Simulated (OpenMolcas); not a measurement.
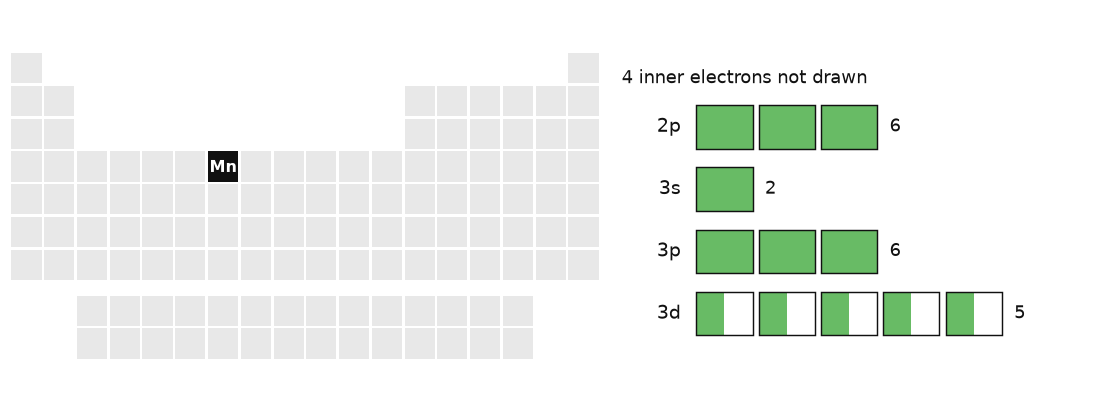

Left, the place of manganese in the periodic table; right, the outer shells of the leading configuration of the lowest level: a box for each of the 2l + 1 orbitals, shaded by the share of the shell that is filled, with the electron count at the right.

## Mn²⁺: multiconfigurational calculation (part 1 of 2)

Mn²⁺, among 4 point charges of −3 e at 1.86 Å, tetrahedron (Td), whose field is part of the energies. Computed at this level: state-averaged CASSCF, active space 5 electrons in the shell 3d, basis ANO-RCC-VDZP, DKH2 scalar Hamiltonian, spin-orbit coupling by RASSI with atomic mean-field integrals (OpenMolcas).

**The input**
```
&GATEWAY
Coord
1

Mn 0.0 0.0 0.0
Basis=ANO-RCC-VDZP
Group=NoSym
NoMove
AngMom=0.0 0.0 0.0
AMFI
XField
4 Angstrom 0
1.073872 1.073872 1.073872 -3.000000
1.073872 -1.073872 -1.073872 -3.000000
-1.073872 1.073872 -1.073872 -3.000000
-1.073872 -1.073872 1.073872 -3.000000
&SEWARD
&RASSCF
FileOrb=start.orb
Symmetry=1
Spin=6
nActEl=5 0 0
Inactive=9
Ras2=5
CIRoot=1 1 1
SDav=1
CIMx=300
Iter=120 100
PrWF=0.3
OrbListing=Nothing
MaxOrb=0
>>> COPY $Project.JobIph JOB001
&RASSCF
FileOrb=start.orb
Symmetry=1
Spin=4
nActEl=5 0 0
Inactive=9
Ras2=5
CIRoot=24 24 1
SDav=24
CIMx=300
Iter=120 100
PrWF=0.3
OrbListing=Nothing
MaxOrb=0
>>> COPY $Project.JobIph JOB002
&RASSCF
FileOrb=start.orb
Symmetry=1
Spin=2
nActEl=5 0 0
Inactive=9
Ras2=5
CIRoot=75 75 1
SDav=75
CIMx=300
Iter=120 100
PrWF=0.3
OrbListing=Nothing
MaxOrb=0
>>> COPY $Project.JobIph JOB003
&RASSI
NrOfJobIphs=3 1 24 75
1
1 2 3 4 5 6 7 8 9 10 11 12 13 14 15 16 17 18 19 20 21 22 23 24
1 2 3 4 5 6 7 8 9 10 11 12 13 14 15 16 17 18 19 20 21 22 23 24 25 26 27
28 29 30 31 32 33 34 35 36 37 38 39 40 41 42 43 44 45 46 47 48 49 50 51
52 53 54 55 56 57 58 59 60 61 62 63 64 65 66 67 68 69 70 71 72 73 74 75
IphNames
JOB001
JOB002
JOB003
EJob
SpinOrbit
DIPRint=1.0
SOCoupling=1000.0
Subsets=2
Property=9
'ANGMOM' 1 'ANGMOM' 2 'ANGMOM' 3 'MLTPL  1' 1 'MLTPL  1' 2 'MLTPL  1' 3
'AMFI' 1 'AMFI' 2 'AMFI' 3
SOProperty=3
'ANGMOM' 1 'ANGMOM' 2 'ANGMOM' 3
```

The file start.orb holds starting orbitals from an earlier step. A driver script formed the levels outside the program, from RASSI's spin-orbit matrix and the active-space energies, averaged over the components of each term or state.

Hardware: 1 thread of Arm Neoverse V2, 24 GiB of memory available, shared host.

Run as:
```bash
OMP_NUM_THREADS=1 MOLCAS_MEM=1689 MOLCAS_PROJECT=a pymolcas a.inp > a.log  # once for each step of the input, in one work folder
```

**The program's output (extracts)**
```
--- SEWARD ---
Basis set label: MN.ANO-RCC...5S4P2D1F.

      Electronic valence basis set:
      ------------------
      Associated Effective Charge  25.000000 au
      Associated Actual Charge     25.000000 au
      Nuclear Model: Point charge

      Shell  nPrim  nBasis  Cartesian Spherical Contaminant
         s      21       5        X
         p      15       4        X
         d      10       2                 X
         f       6       1                 X
                  Relativistic Douglas-Kroll-Hess integrals:
                    - DKH order of Hamiltonian: 2
                    - DKH order of Properties : 0
                  Atomic mean-field integrals
--- RASSCF ---
Wave function specifications:
      -----------------------------

      Number of closed shell electrons          18
      Number of electrons in active shells       5
      Max number of holes in RAS1 space          0
      Max nr of electrons in RAS3 space          0
      Number of inactive orbitals                9
      Number of active orbitals                  5
      Number of secondary orbitals              20
      Spin quantum number                      2.5
      State symmetry                             1
Orbital specifications:
      -----------------------

      Symmetry species                           1
                                                 a
      Frozen orbitals                            0
      Inactive orbitals                          9
      Active orbitals                            5
      RAS1 orbitals                              0
      RAS2 orbitals                              5
      RAS3 orbitals                              0
      Secondary orbitals                        20
      Deleted orbitals                           0
      Number of basis functions                 34
      Number of CSFs                             1
      Number of root(s) required                 1
      Iter CI   SX   CI       RASSCF       Energy    max ROT     max BLB   max BLB  Level Ln srch  Step   QN
          iter iter root      energy       change     param      element    value   shift minimum  type update
 Nr of preliminary CI iterations:   1
      Total energies have been shifted. Add                -1000.00 au
        1   1    7    1  -163.42313226    0.00E+00  -8.14E-02   13  26 1  1.00E-01*  0.63   0.00    SX    NO
        2   1    7    1  -163.47421506   -5.11E-02*  5.78E-02    9  22 1  5.32E-02*  0.69   0.00    SX    NO
        3   1    7    1  -163.48897510   -1.48E-02* -3.17E-02   10  19 1  2.99E-02*  0.64   0.00    SX    NO
        4   1    7    1  -163.49410697   -5.13E-03* -2.07E-02   10  19 1  1.84E-02*  0.64   0.00    SX    NO
        5   1    7    1  -163.49605494   -1.95E-03* -2.73E-02   10  19 1  1.09E-02*  0.63   2.46    LS   YES
        6   1    7    1  -163.49712368   -1.07E-03* -7.54E-03    9  22 1 -1.65E-02*  0.62   1.11    QN   YES
        7   1    6    1  -163.49738739   -2.64E-04* -1.84E-03   10  23 1 -3.61E-03*  0.62   0.95    QN   YES
        8   1    6    1  -163.49742236   -3.50E-05* -1.14E-03   10  23 1 -1.23E-03*  0.62   1.62    LS   YES
        9   1    6    1  -163.49742842   -6.06E-06*  3.99E-04    9  22 1 -6.73E-04*  0.62   1.00    QN   YES
       10   1    5    1  -163.49742947   -1.05E-06*  5.39E-05   13  21 1  6.96E-05   0.62   1.09    QN   YES
       11   1    5    1  -163.49742949   -2.55E-08* -8.54E-06    8  21 1  3.37E-05   0.62   1.25    QN   YES
       12   1    3    1  -163.49742949   -1.96E-09   1.80E-06    8  13 1 -4.35E-06   0.62   1.09    QN   YES
      Convergence after 12 iterations
       13   1    3    1  -163.49742949   -5.34E-11   1.80E-06    7  11 1 -1.49E-06   0.62   1.09    QN   YES
      Natural orbitals and occupation numbers for root  1
      sym 1:   1.000000   1.000000   1.000000   1.000000   1.000000
::    RASSCF root number  1 Total energy:  -1163.49742949
--- RASSCF ---
Wave function specifications:
      -----------------------------

      Number of closed shell electrons          18
      Number of electrons in active shells       5
      Max number of holes in RAS1 space          0
      Max nr of electrons in RAS3 space          0
      Number of inactive orbitals                9
      Number of active orbitals                  5
      Number of secondary orbitals              20
      Spin quantum number                      1.5
      State symmetry                             1
Orbital specifications:
      -----------------------

      Symmetry species                           1
                                                 a
      Frozen orbitals                            0
      Inactive orbitals                          9
      Active orbitals                            5
      RAS1 orbitals                              0
      RAS2 orbitals                              5
      RAS3 orbitals                              0
      Secondary orbitals                        20
      Deleted orbitals                           0
      Number of basis functions                 34
      Number of CSFs                            24
      Number of root(s) required                24
      Iter CI   SX   CI       RASSCF       Energy    max ROT     max BLB   max BLB  Level Ln srch  Step   QN
          iter iter root      energy       change     param      element    value   shift minimum  type update
 Nr of preliminary CI iterations:   1
      Total energies have been shifted. Add                -1000.00 au
        1   1    6    0  -163.32351020    0.00E+00   1.48E-02   12  25 1 -2.45E-02*  0.62   0.00    SX    NO
        2   1    7    0  -163.32529659   -1.79E-03*  2.64E-03    7  21 1 -2.62E-02*  0.59   0.00    SX    NO
        3   1    6    0  -163.32560599   -3.09E-04*  3.79E-03   11  24 1 -3.05E-03*  0.60   0.00    SX    NO
        4   1    6    0  -163.32567455   -6.86E-05*  1.25E-03    7  21 1 -4.49E-03*  0.59   0.00    SX    NO
        5   1    6    0  -163.32569343   -1.89E-05*  1.93E-03   13  18 1  9.98E-04*  0.60   1.23    QN   YES
        6   1    6    0  -163.32570200   -8.57E-06*  8.04E-04    7  21 1  6.26E-04*  0.59   1.39    QN   YES
        7   1    5    0  -163.32570311   -1.11E-06* -1.10E-04    7  21 1  1.68E-04*  0.59   1.11    QN   YES
        8   1    5    0  -163.32570317   -6.52E-08* -5.33E-05   12  25 1  5.72E-05   0.59   1.42    QN   YES
        9   1    4    0  -163.32570318   -9.20E-09   5.16E-06    7  21 1 -6.12E-06   0.59   1.04    QN   YES
      Convergence after  9 iterations
       10   1    4    0  -163.32570318   -9.46E-11   5.16E-06    7  21 1 -1.85E-06   0.59   1.04    QN   YES
      Natural orbitals and occupation numbers for root  1
      sym 1:   1.004293   0.963138   1.036994   0.999194   0.996381
      Natural orbitals and occupation numbers for root  2
      sym 1:   0.963138   0.999193   1.004292   0.996381   1.036995
      Natural orbitals and occupation numbers for root  3
      sym 1:   0.962332   1.000000   1.037668   0.999941   1.000059
::    RASSCF root number  1 Total energy:  -1163.36462734
::    RASSCF root number  2 Total energy:  -1163.36462734
::    RASSCF root number  3 Total energy:  -1163.36462734
::    RASSCF root number  4 Total energy:  -1163.36140867
::    RASSCF root number  5 Total energy:  -1163.36033162
::    RASSCF root number  6 Total energy:  -1163.36033162
::    RASSCF root number  7 Total energy:  -1163.36033162
::    RASSCF root number  8 Total energy:  -1163.35974556
::    RASSCF root number  9 Total energy:  -1163.35974556
::    RASSCF root number 10 Total energy:  -1163.33804411
::    RASSCF root number 11 Total energy:  -1163.33804411
::    RASSCF root number 12 Total energy:  -1163.33804411
::    RASSCF root number 13 Total energy:  -1163.33237926
::    RASSCF root number 14 Total energy:  -1163.33237926
::    RASSCF root number 15 Total energy:  -1163.33237926
::    RASSCF root number 16 Total energy:  -1163.32543272
::    RASSCF root number 17 Total energy:  -1163.32543272
::    RASSCF root number 18 Total energy:  -1163.27628901
::    RASSCF root number 19 Total energy:  -1163.27628901
::    RASSCF root number 20 Total energy:  -1163.27628901
::    RASSCF root number 21 Total energy:  -1163.26933794
::    RASSCF root number 22 Total energy:  -1163.26933794
::    RASSCF root number 23 Total energy:  -1163.26933794
::    RASSCF root number 24 Total energy:  -1163.26208329
--- RASSCF ---
Wave function specifications:
      -----------------------------

      Number of closed shell electrons          18
      Number of electrons in active shells       5
      Max number of holes in RAS1 space          0
      Max nr of electrons in RAS3 space          0
      Number of inactive orbitals                9
      Number of active orbitals                  5
      Number of secondary orbitals              20
      Spin quantum number                      0.5
      State symmetry                             1
Orbital specifications:
      -----------------------

      Symmetry species                           1
                                                 a
      Frozen orbitals                            0
      Inactive orbitals                          9
      Active orbitals                            5
      RAS1 orbitals                              0
      RAS2 orbitals                              5
      RAS3 orbitals                              0
      Secondary orbitals                        20
      Deleted orbitals                           0
      Number of basis functions                 34
      Number of CSFs                            75
      Number of root(s) required                75
      Iter CI   SX   CI       RASSCF       Energy    max ROT     max BLB   max BLB  Level Ln srch  Step   QN
          iter iter root      energy       change     param      element    value   shift minimum  type update
 Nr of preliminary CI iterations:   1
      Total energies have been shifted. Add                -1000.00 au
        1   1    6    0  -163.22395323    0.00E+00  -8.37E-03   12  25 1 -1.38E-02*  0.59   0.00    SX    NO
        2   1    7    0  -163.22455899   -6.06E-04* -1.41E-03    7  21 1 -1.58E-02*  0.58   0.00    SX    NO
        3   1    6    0  -163.22466435   -1.05E-04*  1.48E-03   12  25 1 -1.89E-03*  0.58   0.00    SX    NO
        4   1    6    0  -163.22468737   -2.30E-05* -5.13E-04    7  21 1 -2.87E-03*  0.58   0.00    SX    NO
        5   1    6    0  -163.22469337   -6.00E-06*  5.43E-04    9  22 1  4.36E-04*  0.58   1.00    QN   YES
        6   1    5    0  -163.22469559   -2.21E-06*  3.55E-04    9  22 1  2.66E-04*  0.58   1.66    LS   YES
        7   1    5    0  -163.22469600   -4.12E-07*  9.35E-05    9  22 1  1.53E-04*  0.58   1.00    QN   YES
        8   1    5    0  -163.22469607   -6.73E-08* -6.45E-05   12  25 1  6.43E-05   0.58   1.69    LS   YES
        9   1    4    0  -163.22469608   -1.34E-08*  3.39E-06    7  21 1 -1.23E-05   0.58   1.00    QN   YES
       10   1    5    0  -163.22469608   -4.12E-10   2.35E-06    7  21 1 -4.31E-06   0.58   1.56    QN   YES
      Convergence after 10 iterations
       11   1    5    0  -163.22469608   -6.39E-11   2.35E-06   12  16 1  8.59E-07   0.58   1.56    QN   YES
      Natural orbitals and occupation numbers for root  1
      sym 1:   0.867550   1.198673   1.198675   0.867550   0.867552
      Natural orbitals and occupation numbers for root  2
      sym 1:   0.927120   1.040621   1.081211   0.975186   0.975863
      Natural orbitals and occupation numbers for root  3
      sym 1:   0.927120   1.081211   1.040620   0.975186   0.975863
::    RASSCF root number  1 Total energy:  -1163.30639786
::    RASSCF root number  2 Total energy:  -1163.30518078
::    RASSCF root number  3 Total energy:  -1163.30518078
::    RASSCF root number  4 Total energy:  -1163.30518078
::    RASSCF root number  5 Total energy:  -1163.30415353
::    RASSCF root number  6 Total energy:  -1163.30415349
::    RASSCF root number  7 Total energy:  -1163.30330696
::    RASSCF root number  8 Total energy:  -1163.30304172
::    RASSCF root number  9 Total energy:  -1163.30304172
::    RASSCF root number 10 Total energy:  -1163.30304171
::    RASSCF root number 11 Total energy:  -1163.30179252
::    RASSCF root number 12 Total energy:  -1163.30179251
::    RASSCF root number 13 Total energy:  -1163.30179251
::    RASSCF root number 14 Total energy:  -1163.28098700
::    RASSCF root number 15 Total energy:  -1163.28098699
::    RASSCF root number 16 Total energy:  -1163.28098699
::    RASSCF root number 17 Total energy:  -1163.27833505
::    RASSCF root number 18 Total energy:  -1163.27734148
::    RASSCF root number 19 Total energy:  -1163.27734148
::    RASSCF root number 20 Total energy:  -1163.27092395
::    RASSCF root number 21 Total energy:  -1163.27092394
::    RASSCF root number 22 Total energy:  -1163.27092394
::    RASSCF root number 23 Total energy:  -1163.26849299
::    RASSCF root number 24 Total energy:  -1163.26849298
::    RASSCF root number 25 Total energy:  -1163.26849298
::    RASSCF root number 26 Total energy:  -1163.26088756
::    RASSCF root number 27 Total energy:  -1163.26088755
::    RASSCF root number 28 Total energy:  -1163.26088755
::    RASSCF root number 29 Total energy:  -1163.25895630
::    RASSCF root number 30 Total energy:  -1163.25895629
```

(Continued in part 2.) Outcome of the run: converged.

Cost: the OpenMolcas run behind this took 22 s (wall time) on one thread of Arm Neoverse V2. The machine was shared with other jobs, which can slow a run.
